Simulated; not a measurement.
Single-point calculation, with input and output: MoSi2

MoSi2 (P6₂22, 9 atoms in the cell), computed with DFT PBE, scalar-relativistic, plane waves, PAW, no spin polarisation.

The structure derives from a Materials Project entry. Figures and captions count atoms from 1; the log counts them from 0 in places.

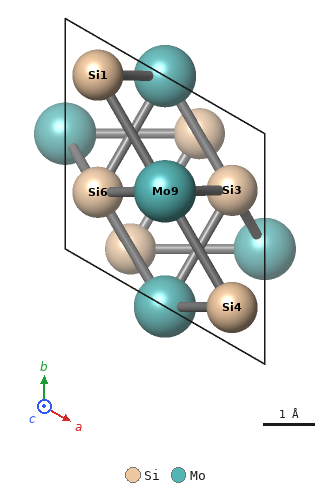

Fig. 1: The structure (ball-and-stick view of the cell of the calculation, along the c axis; atoms are numbered from 1 in the order of the input).

**Summary**

- outcome: converged
- space group (tolerance 0.01 Å): P6₂22 (180)
- electrons treated: 66
- free energy: −18687.1073 eV
- Fermi energy: 16.687 eV
- gap on the k-point mesh: 0.05 eV
- pressure: 3.53 GPa
- largest force (length of the vector): 0.010 eV/Å
- hardware: 2 threads of Arm Neoverse V2, 24 GiB of memory available, shared host
- wall time: 4 s (CPU time 7.8 s)
- peak memory: 0.38 GiB

**Input file**
```yaml
crystal:
  lattice:
    - [4.5854715599, 0.0, 0.0]
    - [-2.29273578, 3.9711348592, 0.0]
    - [0.0, 0.0, 6.5797601]
  atoms:
    - { symbol: Si, position: [0.16387298, 0.83612702, 0.83333333] }
    - { symbol: Si, position: [0.32774596, 0.16387298, 0.16666667] }
    - { symbol: Si, position: [0.83612702, 0.67225404, 0.5] }
    - { symbol: Si, position: [0.83612702, 0.16387298, 0.83333333] }
    - { symbol: Si, position: [0.67225404, 0.83612702, 0.16666667] }
    - { symbol: Si, position: [0.16387298, 0.32774596, 0.5] }
    - { symbol: Mo, position: [0.5, 0.0, 0.5] }
    - { symbol: Mo, position: [0.0, 0.5, 0.16666667] }
    - { symbol: Mo, position: [0.5, 0.5, 0.83333333] }
basis:
  ecutwfc: 420
kpoints:
  mp_grid: { grid: [6, 6, 4] }
hamiltonian:
  xc: pbe
scf:
  occupations: { method: gaussian, width: 0.1 }
output:
  forces: true
  stress: true
  eigenvalues: true
```

Command:
```bash
dft run input.yaml --threads 2 --pin off --max-ram 5120MiB --backend cpu --events-out ev --progress --plain --runs-dir out
```

**The program's output**
```
Engine: dft, aarch64-unknown-linux-gnu
Pseudopotentials: kind: paw
Pseudopotential: Si, paw, valence charge 4, recommended cutoff 420 eV (normal), Si.paw
Pseudopotential: Mo, paw, valence charge 14, recommended cutoff 420 eV (normal), Mo.paw
Functional definition: PBE
  parameter kappa = 0.804
  parameter beta = 0.06672455060314922
  exchange = pbe_x(kappa = kappa, mu = beta*pi^2/3)
  correlation = pbe_c(beta = beta)
Crystal: 9 atoms, lattice volume = 119.814 Å³
Basis set: ecut = 420 eV, 2331 PW (Γ), exchange–correlation on 64×64×90 points (8 copies of the dense FFT grid, shifted against one another)
Bands: 42, of which v1, the nominal top of the filled ones, is band 33 counted from 1 (32 counted from 0)
Symmetry: 12 space group operations
Space group: P6222 (ITA 180), of the structure as read, at distance tolerance 4.9e-5 Å
k-points: 21 of 144 (time reversal used)
Non-local potential: Si, projectors of the file, l = 0: 2, l = 1: 2, l = 2: 2
Non-local potential: Mo, projectors of the file, l = 0: 3, l = 1: 2, l = 2: 2, l = 3: 1
PAW form: soft (Blöchl's): semilocal exchange-correlation on the pseudo side does not see the compensation charge
PAW one-centre angular grid: Si, 110 points (default); XC on 64 Gauss nodes
PAW one-centre angular grid: Mo, 590 points (default); XC on 64 Gauss nodes
Initial density: superposition of atomic densities (neutral atoms: chi_scale 0, normalization atom), corrected by the library's trained network
Initial wavefunctions: pseudopotential atomic-orbital guess
Functional: x = pbe(κ = 0.804, μ = 0.2195149727645171), c = pbe(β = 0.06672455060314922)
SCF iter   1: F=—  HF=-18687.108890 eV  |F-HF|=—  |Δ(HF+E_count)|=         —  Δρ=6.67e-3  dr2=4.40e-2  ethr=1.77e-3  ⟨swp⟩=7.3  Hψ=3767  notcnv=0
preconditioner: auto → Kerker (q_TF=auto, 2.470 Å⁻¹)  [metal: Δε(μ)=0.065 eV  Ē_g=7.214 eV  σ=0.100 eV  W_gap=0.36  n_scr=22 (ndim 8)  ℏωp=22.0 eV  f_vac=0.000  D(μ)=0.42/eV (n_scr^D=0)]
SCF iter   2: F=—  HF=-18687.107156 eV  |F-HF|=—  |Δ(HF+E_count)|=   1.73e-3  Δρ=3.41e-3  dr2=8.17e-3  ethr=6.66e-5  ⟨swp⟩=1.4  Hψ=1058  notcnv=0
SCF iter   3: F=—  HF=-18687.107292 eV  |F-HF|=—  |Δ(HF+E_count)|=   1.36e-4  Δρ=6.35e-4  dr2=2.93e-4  ethr=1.24e-5  ⟨swp⟩=2.1  Hψ=1038  notcnv=0
SCF iter   4: F=—  HF=-18687.107305 eV  |F-HF|=—  |Δ(HF+E_count)|=   1.32e-5  Δρ=7.70e-5  dr2=3.46e-6  ethr=4.44e-7  ⟨swp⟩=2.2  Hψ=1177  notcnv=0
SCF iter   5: F=—  HF=-18687.107303 eV  |F-HF|=—  |Δ(HF+E_count)|=   1.98e-6  Δρ=1.04e-5  dr2=8.53e-8  ethr=5.24e-9  ⟨swp⟩=2.3  Hψ=1365  notcnv=0
SCF iter   6: F=-18687.107303 eV  HF=-18687.107303 eV  |F-HF|=1.38e-10  |Δ(HF+E_count)|=   7.21e-9  Δρ=1.69e-6  dr2=2.51e-9  ethr=1.29e-10  ⟨swp⟩=7.5  Hψ=3531  notcnv=0
SCF 1 converged in 6 iterations: F = -18687.107303 eV  dr2 = 2.51e-9
  greatest PAW one-centre occupation: 0.998 electrons in one spin orbital (limit 2), on the Mo atom at site 8 (counted from 0), in its partial waves of l = 0
SCF converged after 6 iterations
Free energy (F): -18687.107303 eV
Harris-Foulkes:  -18687.107303 eV  (|F-HF|=1.38e-10)
Internal energy: -18687.105117 eV  (E = F + TS)
E sigma→0 (E₀):  -18687.106210 eV
Entropy (-TS):   -0.002187 eV (-0.243 meV/atom)
Fermi energy:    16.686715 eV
--- Per-component energies (eV) ---
  E_band       = -127.625294
  E_kinetic    = 1597.220888
  E_local      = -3424.460552  (includes V_loc(G=0)·N_el)
  E_nonlocal   = 579.039543
  E_hartree    = 1277.842549
  E_xc         = -896.300058
  E_vxc        = -987.639603  (∫ρ·V_xc dr)
  E_paw        = -12680.853207  (= ΣΔE_a)
  E_vpaw       = -447.470583  (= ΣTr[D̂ρ^β])
  E_aug_tail   = 0.000127  (compensation charges beyond the density's cutoff)
  E_ewald      = -5139.594408
  E_smearing   = -0.002187  (= −TS)
  E_closure    = -0.000000  (closes the sum)
  Σ components = -18687.107303   (vs F -18687.107303, Δ=0.00e0)
--- Forces (eV/Å), atoms counted from 1 ---
  atom   1  Si     0.00855793    -0.00494093    -0.00000000
  atom   2  Si     0.00855793     0.00494093     0.00000000
  atom   3  Si     0.00000000    -0.00988185    -0.00000000
  atom   4  Si    -0.00855793     0.00494093    -0.00000000
  atom   5  Si    -0.00855793    -0.00494093     0.00000000
  atom   6  Si    -0.00000000     0.00988185    -0.00000000
  atom   7  Mo     0.00000000     0.00000000     0.00000000
  atom   8  Mo    -0.00000000     0.00000000    -0.00000000
  atom   9  Mo    -0.00000000     0.00000000     0.00000000
  max |Σ_I F_I| component: 5.98e-17 eV/Å
--- Stress (GPa, compression-positive) ---
        3.573280       0.000000       0.000000
        0.000000       3.573280      -0.000000
        0.000000      -0.000000       3.440282
  P = ⅓ Tr σ = 3.5289 GPa (35.289 kbar)
--- Band table (eV; the first three rows and the last of 21) ---
  k-point 0: bands = ["-44.4821", "-44.4518", "-44.4518", "-18.7237", "-18.7211", "-18.7211", "-18.7127", "-18.7127", "-18.6258", "-18.5662", "-18.5662", "-18.5489", "2.5914", "5.6755", "5.6755", "9.3449", "10.0619", "10.0619", "10.5629", "10.5629", "11.4066", "11.7118", "11.7118", "12.0424", "12.9722", "12.9722", "13.4244", "13.4244", "13.6296", "13.6296", "13.9073", "14.5569", "15.8368", "18.6483", "19.0101", "19.0101", "19.1158", "19.1621", "19.4260", "19.4260", "19.6283", "19.6283"]
  k-point 1: bands = ["-44.4794", "-44.4618", "-44.4444", "-18.7591", "-18.7235", "-18.7156", "-18.7008", "-18.6667", "-18.6277", "-18.6022", "-18.5654", "-18.5373", "2.8207", "4.4823", "6.8598", "9.5267", "9.9478", "10.1365", "10.1892", "10.9440", "11.0565", "11.3215", "11.4305", "11.5619", "13.1216", "13.2018", "13.2976", "13.5425", "13.8513", "14.2392", "14.2600", "14.6056", "16.2211", "18.6984", "18.7504", "18.9156", "19.0902", "19.1570", "19.1922", "19.2248", "19.4922", "19.4970"]
  k-point 2: bands = ["-44.4719", "-44.4719", "-44.4418", "-18.7727", "-18.7276", "-18.7009", "-18.7009", "-18.6257", "-18.6257", "-18.6094", "-18.6094", "-18.5265", "3.4801", "3.4801", "7.5839", "9.3356", "9.9432", "9.9432", "10.0545", "10.9224", "10.9224", "11.3942", "11.3942", "11.5407", "13.0433", "13.0856", "13.0856", "13.1308", "14.3387", "14.3387", "14.5583", "15.9240", "15.9240", "18.4984", "18.9301", "18.9301", "18.9442", "19.2240", "19.2698", "19.2698", "19.3742", "19.3742"]
  k-point 20: bands = ["-44.4714", "-44.4567", "-44.4567", "-18.7671", "-18.7589", "-18.7589", "-18.6728", "-18.6728", "-18.6520", "-18.5642", "-18.5642", "-18.5256", "5.5871", "5.5871", "5.8760", "6.9829", "6.9829", "8.3518", "10.6027", "10.8330", "10.8330", "11.6231", "12.8044", "12.8044", "13.3363", "13.3363", "13.4222", "13.4910", "14.7868", "14.7868", "15.1514", "15.1514", "16.0442", "17.2671", "17.8439", "17.8439", "18.4981", "18.4981", "18.6343", "18.8737", "18.8737", "19.9119"]
```
